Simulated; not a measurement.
# SrO: vibrational heat capacity

SrO (space group P6₃/mmc, No. 194), with a = 3.478 Å and c = 6.086 Å. The phonons behind the curve were computed with LDA by density-functional perturbation theory on 3 × 3 × 2 wavevectors, at the computed lattice constants.

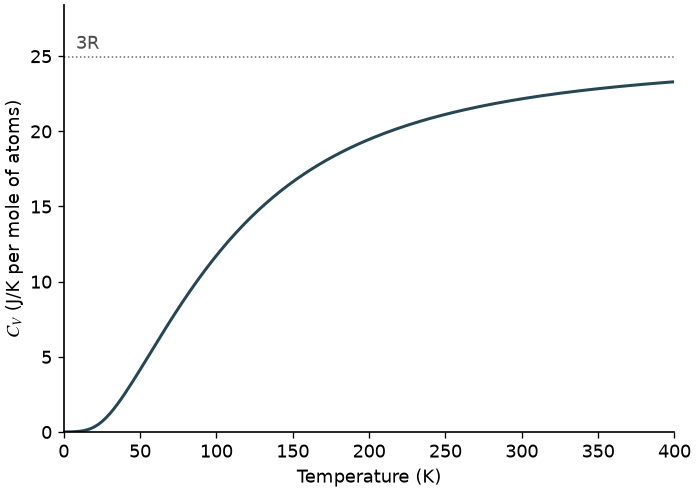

At 300 K the heat capacity is 22.2 J/K per mole of atoms, 89 % of the classical 3R = 24.9. Half of 3R is reached at 106 K and 90 % at 319 K. The highest phonon frequency is 491 cm⁻¹, which corresponds to 707 K: far below that temperature the stiffest modes are hardly excited. All of this is harmonic, at constant volume.

SrO normally takes another structure (Fm3̄m).

Measured cost: 59 s on 2 threads of Intel Xeon Platinum 8488C (Sapphire Rapids), shared host (DFPT phonons, LDA, SrO, 4 atoms, k-mesh 6×6×4, cutoff 420 eV, q-mesh 3×3×2).
